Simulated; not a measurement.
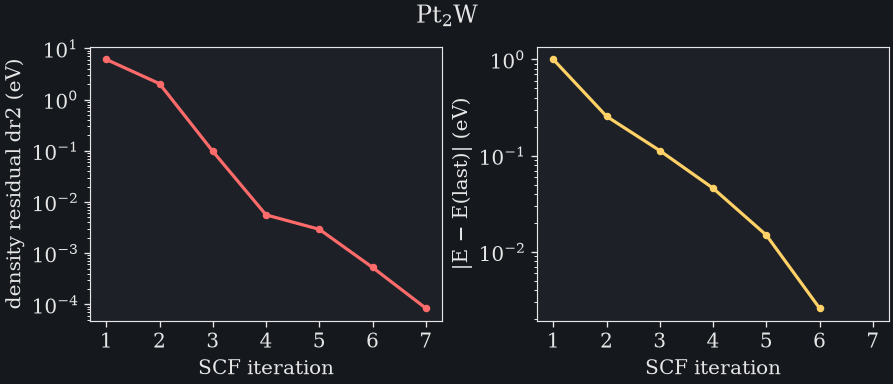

The plot shows the SCF iterations of a calculation: density residual dr2, distance of the Harris–Foulkes energy from its last value.

Pt₂W (3 atoms in the cell), run with an electronic-structure code.

```
crystal:
  lattice:
    - [-1.3863667527, 1.9822037087, 4.153264311]
    - [1.3863667527, -1.9822037087, 4.153264311]
    - [1.3863667527, 1.9822037087, -4.153264311]
  atoms:
    - { symbol: Pt, position: [0.6632247, 0.6632247, 0.0] }
    - { symbol: Pt, position: [0.3367753, 0.3367753, 0.0] }
    - { symbol: W, position: [0.0, 0.0, 0.0] }
basis:
  ecutwfc: 420
  ecutrho_ratio: 4
kpoints:
  mp_grid: { grid: [14, 14, 14] }
hamiltonian:
  xc: pbesol
  hubbard: { sites: [{ species: W, l: d, u_eff: 6.0 }], double_counting: fll }
  pseudopotentials: { kind: paw_fr }
scf:
  occupations: { method: gaussian, width: 0.05 }
output:
  forces: true
  stress: true
magnetization:
  noncollinear: true
  spin_orbit: true
```

Command:
```bash
dft run input.yaml --threads 4 --pin off --max-ram 9216MiB --backend cpu --events-out ev --progress --plain --runs-dir out
```

Was self-consistency reached?

It did not finish: the time limit cut it off after 7 iterations. The residual is still falling at the last step (down to 8 × 10⁻⁵).

What is the residual at the start and at the end?

It starts near 6 and ends near 8 × 10⁻⁵ eV.

The run behind this (3 atoms in its input) was stopped at its time limit after 67 s of wall time on 4 threads of Arm Neoverse V1, with a peak memory of 2.7 GiB. The host was shared with other jobs. The program was a development build.
